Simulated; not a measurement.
# Which axis? Three views of Li₃PO₄

Li₃PO₄, orthorhombic, space group Pmn2₁ (No. 31), a = 5.993 Å, b = 5.138 Å and c = 4.750 Å. Cell and atoms were relaxed with LDA.

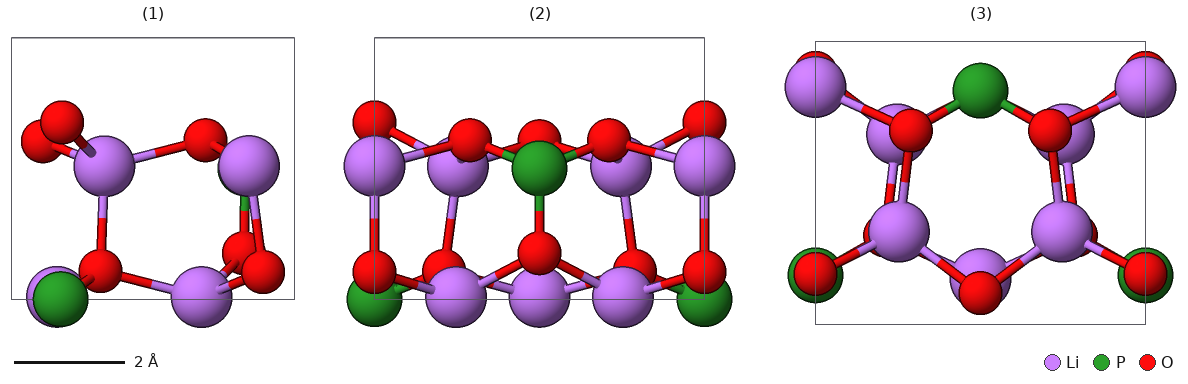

## Read from the plot

1. Panel (1) looks down which axis?
2. Panel (2) looks down which axis?
3. Panel (3) looks down which axis?

## Answers

1. Down a: its outline is spanned by b and c (5.14 by 4.75 Å), which the scale bar confirms.
2. Down b: its outline is spanned by a and c (5.99 by 4.75 Å), which the scale bar confirms.
3. Down c: its outline is spanned by a and b (5.99 by 5.14 Å), which the scale bar confirms.

Atoms that lie behind one another merge in such a view: the 20 balls drawn show at 11 places down a, 20 places down b and 19 places down c.

The run says nothing on whether this crystal structure is the stable one.

Measured cost: 2.9 min on 1 thread of Intel Xeon Platinum 8259CL at 2.50GHz (Skylake/Cascade Lake), shared host (cell relaxation, LDA, Li3PO4, 16 atoms, k-mesh 5×5×6, cutoff 420 eV).
